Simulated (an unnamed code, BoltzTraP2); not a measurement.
# AcClO: band edges, effective masses and transport, part 2 of 4

Aim: where do the bands of AcClO have their extrema, how heavy are electrons and holes, and what Seebeck coefficient follows?

unnamed code; DFT LDA, scalar-relativistic, plane waves, PAW.

So far, gap on the ground-state mesh (eV): step 2 (a first look on a coarse mesh) 4.06; step 3 (relaxing the atoms, k-mesh 6×6×4, smearing width 0.02 eV) 4.33.

The database entry behind the starting cell is an old determination (1949), so it need not match the best structure at ambient conditions.

## 4. Band mesh and path

A mesh of 10×10×6 points at fixed density shows where the extrema lie and feeds the interpolation.

input.yaml

```yaml
crystal:
  lattice:
    - [4.25, 0.0, 0.0]
    - [0.0, 4.25, 0.0]
    - [0.0, 0.0, 7.08]
  atoms:
    - { symbol: Ac, position: [0.0, 0.5, 0.1761645529] }
    - { symbol: Ac, position: [0.5, 0.0, 0.8238354471] }
    - { symbol: Cl, position: [0.0, 0.5, 0.6330510233] }
    - { symbol: Cl, position: [0.5, 0.0, 0.3669489767] }
    - { symbol: O, position: [0.0, 0.0, 0.0] }
    - { symbol: O, position: [0.5, 0.5, 0.0] }
kpoints:
  mp_grid: { grid: [6, 6, 4] }
  band_path:
    path:
      - [[0.0, 0.0, 0.0], [0.0, 0.5, 0.0], [0.5, 0.5, 0.0], [0.0, 0.0, 0.0], [0.0, 0.0, 0.5], [0.0, 0.5, 0.5], [0.5, 0.5, 0.5], [0.0, 0.0, 0.5]]
      - [[0.0, 0.5, 0.0], [0.0, 0.5, 0.5]]
      - [[0.5, 0.5, 0.0], [0.5, 0.5, 0.5]]
    npoints: 8
hamiltonian:
  xc: lda
scf:
  occupations: { method: gaussian, width: 0.01 }
  n_extra_bands: 12
output:
  eigenvalues: true
  boltztrap: { nscf_kmesh: [10, 10, 6] }
checkpoint:
  read: start.run
  write: ck
  compress: false
  write_wavefunctions: false
  write_every: 100000
```

Started as:

```console
$ dft run input.yaml --threads 4 --pin off --max-ram 9216MiB --backend cpu --events-out ev --progress --plain --runs-dir out
```

Numbers of over 12 decimals in the logs are rounded to 6 here.

Log:

```text
[...]
Crystal: 6 atoms, lattice volume = 127.883 Å³
Basis set: ecut = 590 eV, 4193 PW (Γ)
Bands: 46, of which v1, the nominal top of the filled ones, is band 34 counted from 1 (33 counted from 0)
Symmetry: 16 space group operations
[...]
k-points: 30 of 144
[...]
SCF iter   1: F=—  HF=-34565.422062 eV  |F-HF|=—  |Δ(HF+E_count)|=         —  Δρ=8.76e-7  dr2=8.30e-10  ethr=5.86e-8  ⟨swp⟩=7.1  Hψ=13021  notcnv=0  defer=1
eigensolver tolerance schedule: the retry pair's looser diagonalisation over-reported the residual by 48010.87 of it (diagonalisation noise at 9.83 of the residual, at the tolerance the schedule requests for it); recorded, not acted on — ethr = c·dr2/N_el stays at c = 1.0e-1
[...]
SCF iter   2: F=-34565.422062 eV  HF=-34565.422062 eV  |F-HF|=2.91e-10  |Δ(HF+E_count)|=   3.63e-7  Δρ=5.80e-7  dr2=3.71e-10  ethr=1.22e-12  ⟨swp⟩=10.4  Hψ=6889  notcnv=0
SCF 1 converged in 2 iterations: F = -34565.422062 eV  dr2 = 3.71e-10
[...]
NSCF: frozen V_eff on 75 k-points
[...]
SCF converged after 2 iterations
Free energy (F): -34565.422062 eV
[...]
Internal energy: -34565.422062 eV  (E = F + TS)
E sigma→0 (E₀):  -34565.422062 eV
Fermi energy:    10.923883 eV
[...]
--- Band table (eV; the first three rows and the last of 30) ---
  k-point 0: bands = [... 30 lower, 7.6825, 8.3501, 8.7591, 8.7591, 13.0887, 13.5655, 14.4383, 14.7782, ... 8 higher]
  k-point 1: bands = [... 30 lower, 7.7660, 8.1134, 8.7043, 8.7043, 13.3296, 13.9495, 14.7386, 14.8255, ... 8 higher]
  k-point 2: bands = [... 30 lower, 7.8690, 7.8690, 8.6339, 8.6339, 13.9239, 14.0170, 14.6263, 14.8823, ... 8 higher]
  k-point 29: bands = [... 30 lower, 8.2666, 8.2666, 8.5853, 8.5853, 15.2668, 15.2668, 15.4165, 15.4165, ... 8 higher]
```

Elapsed: 15 s, on 4 threads of Arm Neoverse V2, shared host; peak memory 0.96 GiB; 60 s of CPU time.

The electronic bands at the labelled points (eV, zero at the Fermi level of the run; v1 is the highest filled band, c1 the lowest empty one):

```
    point     v4     v3     v2     v1    c1    c2    c3    c4
        Γ  -3.24  -2.57  -2.17  -2.17  2.17  2.64  3.51  3.85
        X  -3.20  -3.20  -2.61  -2.61  3.43  3.43  3.85  3.85
        M  -2.87  -2.87  -2.32  -2.32  3.77  3.77  4.57  4.57
        Γ  -3.24  -2.57  -2.17  -2.17  2.17  2.64  3.51  3.85
        Z  -3.06  -3.06  -2.29  -2.29  3.00  3.09  3.70  3.96
        R  -2.80  -2.80  -2.64  -2.64  3.49  3.49  4.60  4.60
        A  -2.66  -2.66  -2.34  -2.34  4.34  4.34  4.49  4.49
        Z  -3.06  -3.06  -2.29  -2.29  3.00  3.09  3.70  3.96
jump to X  -3.20  -3.20  -2.61  -2.61  3.43  3.43  3.85  3.85
        R  -2.80  -2.80  -2.64  -2.64  3.49  3.49  4.60  4.60
jump to M  -2.87  -2.87  -2.32  -2.32  3.77  3.77  4.57  4.57
        A  -2.66  -2.66  -2.34  -2.34  4.34  4.34  4.49  4.49
```

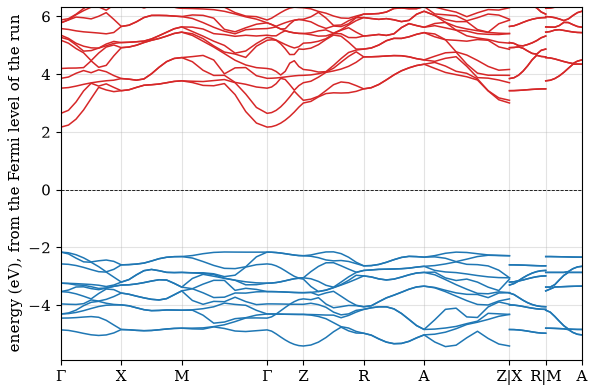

Electronic bands along the path; lines of filled and empty bands in two colours.

On this path the gap is nearly direct (within 0.01 eV), 4.32 eV, with the valence top between Z and R and the conduction bottom at Γ.

## 5. Search between mesh points

An extremum need not lie on a mesh point. Small steps around each candidate give slope and curvature, and a Newton step moves towards the true extremum.

input.yaml, the sections that differ from step 4:

```yaml
kpoints:
  mp_grid: { grid: [6, 6, 4] }
output:
  eigenvalues: true
  eigenstates:
    kpoints:
      - [0.0, 0.2, -0.5]
      - [0.05, 0.2, -0.5]
      - [0.0, 0.25, -0.5]
      - [0.0, 0.2, -0.416705882]
      - [0.035355339, 0.235355339, -0.5]
      - [0.035355339, 0.164644661, -0.5]
      - [0.035355339, 0.2, -0.441102165]
      - [0.035355339, 0.2, -0.558897835]
      [... 30 more points cut here ...]
# crystal, hamiltonian, scf, checkpoint: as in step 4
```

Log:

```text
[...]
Crystal: 6 atoms, lattice volume = 127.883 Å³
Basis set: ecut = 590 eV, 4193 PW (Γ)
Bands: 46, of which v1, the nominal top of the filled ones, is band 34 counted from 1 (33 counted from 0)
Symmetry: 16 space group operations
[...]
k-points: 30 of 144
[...]
SCF iter   2: F=-34565.422062 eV  HF=-34565.422062 eV  |F-HF|=2.91e-10  |Δ(HF+E_count)|=   3.63e-7  Δρ=5.80e-7  dr2=3.71e-10  ethr=1.22e-12  ⟨swp⟩=10.4  Hψ=6889  notcnv=0
SCF 1 converged in 2 iterations: F = -34565.422062 eV  dr2 = 3.71e-10
[...]
SCF converged after 2 iterations
Free energy (F): -34565.422062 eV
[...]
Internal energy: -34565.422062 eV  (E = F + TS)
E sigma→0 (E₀):  -34565.422062 eV
Fermi energy:    10.923883 eV
[...]
--- Band table (eV; the first three rows and the last of 30) ---
  k-point 0: bands = [... 30 lower, 7.6825, 8.3501, 8.7591, 8.7591, 13.0887, 13.5655, 14.4383, 14.7782, ... 8 higher]
  k-point 1: bands = [... 30 lower, 7.7660, 8.1134, 8.7043, 8.7043, 13.3296, 13.9495, 14.7386, 14.8255, ... 8 higher]
  k-point 2: bands = [... 30 lower, 7.8690, 7.8690, 8.6339, 8.6339, 13.9239, 14.0170, 14.6263, 14.8823, ... 8 higher]
  k-point 29: bands = [... 30 lower, 8.2666, 8.2666, 8.5853, 8.5853, 15.2668, 15.2668, 15.4165, 15.4165, ... 8 higher]
```

Elapsed: 6.7 s, on 4 threads; peak memory 0.86 GiB; 26 s of CPU time.

## 6. Locating the extrema

input.yaml, the sections that differ from step 5:

```yaml
output:
  eigenvalues: true
  eigenstates:
    kpoints:
      - [0.0, 0.22162873, -0.5]
      - [0.016666667, 0.22162873, -0.5]
      - [0.0, 0.238295397, -0.5]
      - [0.0, 0.22162873, -0.472235294]
      - [0.011785113, 0.233413843, -0.5]
      - [0.011785113, 0.209843617, -0.5]
      - [0.011785113, 0.22162873, -0.480367388]
      - [0.011785113, 0.22162873, -0.519632612]
      [... 30 more points cut here ...]
# crystal, kpoints, hamiltonian, scf, checkpoint: as in step 5
```

Log:

```text
[...]
Crystal: 6 atoms, lattice volume = 127.883 Å³
Basis set: ecut = 590 eV, 4193 PW (Γ)
Bands: 46, of which v1, the nominal top of the filled ones, is band 34 counted from 1 (33 counted from 0)
Symmetry: 16 space group operations
[...]
k-points: 30 of 144
[...]
--- Band table (eV; the first three rows and the last of 30) ---
  k-point 0: bands = [... 30 lower, 7.6825, 8.3501, 8.7591, 8.7591, 13.0887, 13.5655, 14.4383, 14.7782, ... 8 higher]
  k-point 1: bands = [... 30 lower, 7.7660, 8.1134, 8.7043, 8.7043, 13.3296, 13.9495, 14.7386, 14.8255, ... 8 higher]
  k-point 2: bands = [... 30 lower, 7.8690, 7.8690, 8.6339, 8.6339, 13.9239, 14.0170, 14.6263, 14.8823, ... 8 higher]
  k-point 29: bands = [... 30 lower, 8.2666, 8.2666, 8.5853, 8.5853, 15.2668, 15.2668, 15.4165, 15.4165, ... 8 higher]
[key lines of the parts left out:]
SCF converged after 2 iterations
Free energy (F): -34565.422062 eV
Fermi energy:    10.923883 eV
```

The job ended after 6.6 s (4 threads; peak memory 0.86 GiB).

## 7. Effective masses

Central differences along 13 directions give the curvature at each extremum. Two step lengths are used, which the caption names.

input.yaml, the sections that differ from step 6:

```yaml
output:
  eigenvalues: true
  eigenstates:
    kpoints:
      - [0.0, 0.0, 0.0]
      - [0.005411268, 0.0, 0.0]
      - [0.0, 0.005411268, 0.0]
      - [0.0, 0.0, 0.009014536]
      - [0.003826344, 0.003826344, 0.0]
      - [0.003826344, -0.003826344, 0.0]
      - [0.003826344, 0.0, 0.00637424]
      - [0.003826344, 0.0, -0.00637424]
      [... 151 more points cut here ...]
# crystal, kpoints, hamiltonian, scf, checkpoint: as in step 6
```

Log:

```text
[...]
Crystal: 6 atoms, lattice volume = 127.883 Å³
Basis set: ecut = 590 eV, 4193 PW (Γ)
Bands: 46, of which v1, the nominal top of the filled ones, is band 34 counted from 1 (33 counted from 0)
Symmetry: 16 space group operations
[...]
k-points: 30 of 144
[...]
SCF iter   2: F=-34565.422062 eV  HF=-34565.422062 eV  |F-HF|=2.91e-10  |Δ(HF+E_count)|=   3.63e-7  Δρ=5.80e-7  dr2=3.71e-10  ethr=1.22e-12  ⟨swp⟩=10.4  Hψ=6889  notcnv=0
SCF 1 converged in 2 iterations: F = -34565.422062 eV  dr2 = 3.71e-10
[...]
SCF converged after 2 iterations
Free energy (F): -34565.422062 eV
[...]
Internal energy: -34565.422062 eV  (E = F + TS)
E sigma→0 (E₀):  -34565.422062 eV
Fermi energy:    10.923883 eV
[...]
--- Band table (eV; the first three rows and the last of 30) ---
  k-point 0: bands = [... 30 lower, 7.6825, 8.3501, 8.7591, 8.7591, 13.0887, 13.5655, 14.4383, 14.7782, ... 8 higher]
  k-point 1: bands = [... 30 lower, 7.7660, 8.1134, 8.7043, 8.7043, 13.3296, 13.9495, 14.7386, 14.8255, ... 8 higher]
  k-point 2: bands = [... 30 lower, 7.8690, 7.8690, 8.6339, 8.6339, 13.9239, 14.0170, 14.6263, 14.8823, ... 8 higher]
  k-point 29: bands = [... 30 lower, 8.2666, 8.2666, 8.5853, 8.5853, 15.2668, 15.2668, 15.4165, 15.4165, ... 8 higher]
```

It took 18 s on 4 threads; peak memory 1.2 GiB.

This step gave:

```
gap                             : 4.315 eV
least direct gap at the extrema : 4.330 eV
```

Principal masses from central differences at 0.008 and 0.03 1/Å; none where several bands meet, where no mass tensor could be fitted or where the gap at the point is too small for a parabola. Band extrema:

```
      band          point      k1      k2    k3  valleys in the zone  degeneracy  E - E_VBM (eV)  direct gap there (eV)  m1 (m_e)  m2 (m_e)  m3 (m_e)  DOS mass of one valley (m_e)  conductivity mass (m_e)  non-parabolicity (1/eV)
conduction              Γ       0       0     0                    1           1           4.315                   4.33     0.455     0.455     0.756                         0.539                    0.525                        -
   valence  (0,0.22,-0.5)       0  0.2224  -0.5                    4           1               0                    5.5       1.1      1.75      2.82                          1.76                     1.64                        -
   valence       Γ-M 0.48  0.2413  0.2413     0                    4           1         -0.0113                  5.846      0.61      10.1        13                           4.3                     1.65                        -
```

Cartesian directions of the cell. Directional masses, by row:

```
      band          point  branch from the edge  offset from the edge (eV)  m along 100 (m_e)  m along 010 (m_e)  m along 001 (m_e)  m along 110 (m_e)  m along 101 (m_e)  m along 011 (m_e)  m along 111 (m_e)
conduction              Γ                     1                          0              0.455              0.455              0.756              0.455              0.568              0.568              0.525
   valence  (0,0.22,-0.5)                     1                          0               2.82                1.1               1.75               1.59               2.16               1.36               1.64
   valence       Γ-M 0.48                     1                          0               1.15               1.15               12.7               10.1               2.11               2.11               10.8
```

The refined gap is 4.315 eV, 15 meV under the value on the ground-state mesh, which misses an extremum. Spin–orbit coupling is left out, and with these heavy atoms it can move the edges and change the masses.

(Continued in part 3 of 4.)

[Launcher and loader lines and one remark on files are left out of these logs.]

[Logs are printed without paths, hosts, clocks, repeated set-up lines and the standing remarks that a program may print on its own settings, such as how far it seeks lower states.]

[Hosts, paths, dates, database ids (printed as entryN), source tags and the programs' standing remarks are cut or masked in the printed files.]
